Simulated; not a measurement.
**Single-point calculation of ZnAu**

- system: ZnAu (2 atoms in the cell)
- method: DFT PBEsol, scalar-relativistic, plane waves, PAW, no spin polarisation

The structure derives from an entry of the Crystallography Open Database. It belongs to a series of runs on one base structure; here: all Zn atoms moved -0.100 Å, as atom 1 along Cartesian [0 0 1]. Figures and captions count atoms from 1; the log counts them from 0 in places.

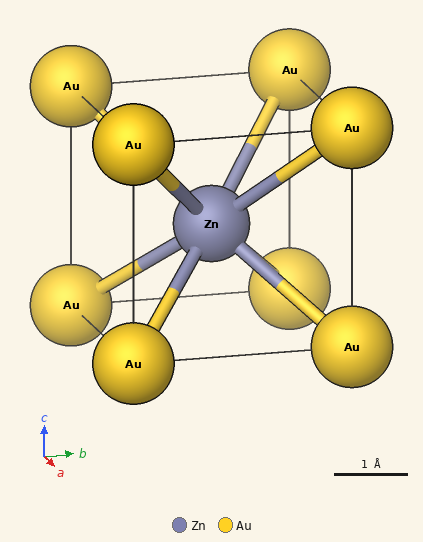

Fig. 1: The input geometry (ball-and-stick view of the cell of the calculation, seen slightly off an axis). An atom can appear more than once, as a periodic image. Near neighbours in the periodic cell (some may lie outside the picture): Zn has 8 Au at 2.67 to 2.78 Å; Au has 8 Zn at 2.67 to 2.78 Å.

## The input
```yaml
crystal:
  lattice:
    - [3.147, 0.0, 0.0]
    - [0.0, 3.147, 0.0]
    - [0.0, 0.0, 3.147]
  atoms:
    - { symbol: Zn, position: [0.5, 0.5, 0.4682237051] }
    - { symbol: Au, position: [0.0, 0.0, 0.0] }
basis:
  ecutwfc: 420
kpoints:
  mp_grid: { grid: [16, 16, 16] }
hamiltonian:
  xc: pbesol
scf:
  occupations: { method: gaussian, width: 0.15 }
output:
  forces: true
  stress: true
  eigenvalues: true
```

Machine: 1 thread of Arm Neoverse V2, 24 GiB of memory available, shared host.

Command:
```bash
dft run input.yaml --threads 1 --pin off --max-ram 2560MiB --backend cpu --events-out ev --progress --plain --runs-dir out
```

## What the program printed
```
Engine: dft, aarch64-unknown-linux-gnu
Pseudopotentials: kind: paw
Pseudopotential: Zn, paw, valence charge 12, recommended cutoff 420 eV (normal), Zn.paw
Pseudopotential: Au, paw, valence charge 19, recommended cutoff 420 eV (normal), Au.paw
Functional definition: PBEsol
  exchange = pbesol_x
  correlation = pbesol_c
Crystal: 2 atoms, lattice volume = 31.167 Å³
Basis set: ecut = 420 eV, 619 PW (Γ), exchange–correlation on 48×48×48 points (8 copies of the dense FFT grid, shifted against one another)
Bands: 20, of which v1, the nominal top of the filled ones, is band 16 counted from 1 (15 counted from 0)
Symmetry: 8 space group operations
Space group: P4mm (ITA 99), of the structure as read, at distance tolerance 3.1e-5 Å
k-points: 405 of 4096 (time reversal used)
Non-local potential: Zn, projectors of the file, l = 0: 2, l = 1: 2, l = 2: 3, l = 3: 1
Non-local potential: Au, projectors of the file, l = 0: 3, l = 1: 2, l = 2: 2, l = 3: 1
PAW form: soft (Blöchl's): semilocal exchange-correlation on the pseudo side does not see the compensation charge
PAW frozen core: Zn, regenerated for the run's functional, and the local potential with it (the file was generated under x = pbe(κ = 0.804, μ = 0.2195149727645171), c = pbe(β = 0.06672455060314922))
PAW frozen core: Au, regenerated for the run's functional, and the local potential with it (the file was generated under x = pbe(κ = 0.804, μ = 0.2195149727645171), c = pbe(β = 0.06672455060314922))
PAW one-centre angular grid: Zn, 590 points (default); XC on 64 Gauss nodes
PAW one-centre angular grid: Au, 590 points (default); XC on 64 Gauss nodes
Initial density: superposition of atomic densities (neutral atoms: chi_scale 0, normalization atom), corrected by the library's trained network
Initial wavefunctions: pseudopotential atomic-orbital guess
Functional: x = pbesol(κ = 0.804, μ = 0.12345679012345678), c = pbesol(β = 0.046)
SCF iter   1: F=—  HF=-16288.437045 eV  |F-HF|=—  |Δ(HF+E_count)|=         —  Δρ=4.99e-3  dr2=4.75e-3  ethr=1.77e-3  ⟨swp⟩=5.0  Hψ=33524  notcnv=0
preconditioner: auto → none  [metal: Δε(μ)=0.013 eV  Ē_g=12.660 eV  σ=0.150 eV  W_gap=0.05  n_scr=6 (ndim 8)  ℏωp=31.9 eV  f_vac=0.000  D(μ)=0.45/eV (n_scr^D=0)  sad-step TF]
SCF iter   2: F=—  HF=-16288.436778 eV  |F-HF|=—  |Δ(HF+E_count)|=   2.67e-4  Δρ=1.45e-3  dr2=4.68e-4  ethr=1.53e-5  ⟨swp⟩=2.1  Hψ=15643  notcnv=0
SCF iter   3: F=—  HF=-16288.436628 eV  |F-HF|=—  |Δ(HF+E_count)|=   1.50e-4  Δρ=1.23e-3  dr2=3.52e-4  ethr=1.51e-6  ⟨swp⟩=2.0  Hψ=12639  notcnv=0
SCF iter   4: F=—  HF=-16288.436540 eV  |F-HF|=—  |Δ(HF+E_count)|=   8.86e-5  Δρ=3.83e-4  dr2=1.88e-5  ethr=1.13e-6  ⟨swp⟩=2.0  Hψ=12089  notcnv=0
SCF iter   5: F=—  HF=-16288.436530 eV  |F-HF|=—  |Δ(HF+E_count)|=   9.56e-6  Δρ=8.52e-5  dr2=5.26e-7  ethr=6.06e-8  ⟨swp⟩=2.0  Hψ=12089  notcnv=0
SCF iter   6: F=-16288.436531 eV  HF=-16288.436531 eV  |F-HF|=6.59e-9  |Δ(HF+E_count)|=   9.33e-7  Δρ=1.27e-5  dr2=2.50e-8  ethr=3.23e-10  ⟨swp⟩=6.1  Hψ=36420  notcnv=0
SCF 1 converged in 6 iterations: F = -16288.436531 eV  dr2 = 2.50e-8
  greatest PAW one-centre occupation: 1.001 electrons in one spin orbital (limit 2), on the Au atom at site 1 (counted from 0), in its partial waves of l = 0
```

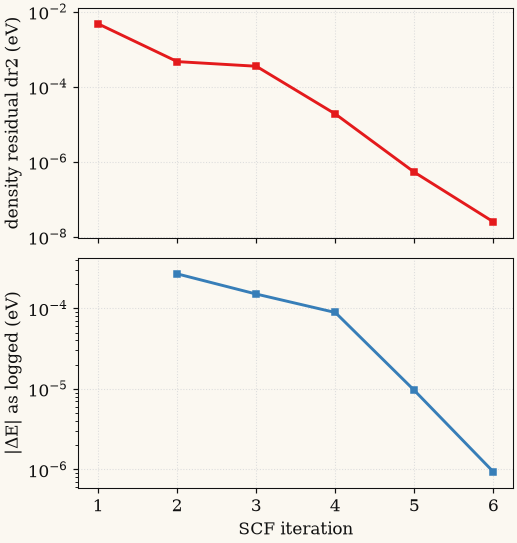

Fig. 2: Convergence of the self-consistent field: density residual dr2 and size of the energy change against the SCF iteration. The residual falls at every step.

```
SCF converged after 6 iterations
Free energy (F): -16288.436531 eV
Harris-Foulkes:  -16288.436531 eV  (|F-HF|=6.59e-9)
Internal energy: -16288.431464 eV  (E = F + TS)
E sigma→0 (E₀):  -16288.433998 eV
Entropy (-TS):   -0.005067 eV (-2.533 meV/atom)
Fermi energy:    16.861432 eV
--- Per-component energies (eV) ---
  E_band       = -172.003593
  E_kinetic    = 736.255433
  E_local      = -3258.077681  (includes V_loc(G=0)·N_el)
  E_nonlocal   = 690.550202
  E_hartree    = 1372.926428
  E_xc         = -363.203617
  E_vxc        = -328.385924  (∫ρ·V_xc dr)
  E_paw        = -11355.473788  (= ΣΔE_a)
  E_vpaw       = -758.203119  (= ΣTr[D̂ρ^β])
  E_aug_tail   = 0.000998  (compensation charges beyond the density's cutoff)
  E_ewald      = -4112.516275
  E_core_change = 1.106834  (= ΣΔE_core)
  E_smearing   = -0.005067  (= −TS)
  E_closure    = -0.000000  (closes the sum)
  Σ components = -16288.436531   (vs F -16288.436531, Δ=0.00e0)
--- Forces (eV/Å), atoms counted from 1 ---
  atom   1  Zn    -0.00000000     0.00000000     0.33363496
  atom   2  Au     0.00000000     0.00000000    -0.33336347
  max |Σ_I F_I| component: 2.71e-4 eV/Å
--- Stress (GPa, compression-positive) ---
       -1.801903       0.000000       0.000000
        0.000000      -1.801903       0.000000
        0.000000       0.000000      -2.223726
  P = ⅓ Tr σ = -1.9425 GPa (-19.425 kbar)
--- Band table (eV; the first three rows and the last of 405) ---
  k-point 0: bands = ["-89.3411", "-40.7123", "-40.7123", "-40.7089", "6.2094", "8.7652", "8.7838", "9.4695", "9.4823", "9.4823", "11.4458", "11.4719", "13.1511", "13.1511", "13.1605", "21.8199", "21.8199", "21.8730", "25.6888", "28.9022"]
  k-point 1: bands = ["-89.3410", "-40.7121", "-40.7121", "-40.7105", "6.2788", "8.7806", "8.8047", "9.4753", "9.4813", "9.4813", "11.4604", "11.4651", "13.0972", "13.0972", "13.1546", "21.2849", "21.9517", "21.9517", "26.0782", "28.8781"]
  k-point 2: bands = ["-89.3409", "-40.7149", "-40.7118", "-40.7118", "6.4849", "8.8255", "8.8640", "9.4789", "9.4789", "9.4922", "11.4269", "11.5204", "12.9490", "12.9490", "13.1377", "20.0564", "22.3336", "22.3336", "26.6422", "28.6716"]
  k-point 404: bands = ["-89.3382", "-40.7460", "-40.7460", "-40.7425", "9.2017", "9.2058", "9.2058", "9.8256", "9.8262", "10.4193", "10.4391", "10.4391", "13.7909", "13.7942", "18.2555", "20.4156", "20.5266", "20.5266", "20.6030", "22.7778"]
```

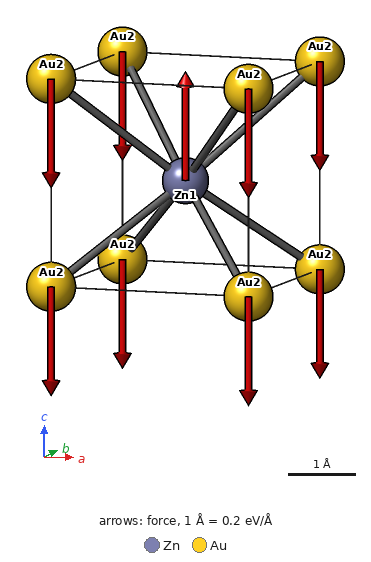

Fig. 3: Forces on the atoms as red arrows (ball-and-stick view of the cell of the calculation, seen slightly off an axis; atoms are numbered from 1 in the order of the input). The largest act on Zn1 (0.33 eV/Å); Au2 (0.33 eV/Å). The geometry is not a stationary point of this energy.

## Results in brief

| quantity | value |
| --- | --- |
| outcome | converged |
| space group (tolerance 0.01 Å) | P4mm (99) |
| electrons treated | 31 |
| free energy | −16288.4365 eV |
| Fermi energy | 16.861 eV |
| gap on the k-point mesh | none (metallic) |
| pressure | −1.94 GPa |
| largest force (length of the vector) | 0.334 eV/Å |
| wall time | 19 s |
| peak memory | 0.52 GiB |

Spin–orbit coupling is left out, which matters for Au.
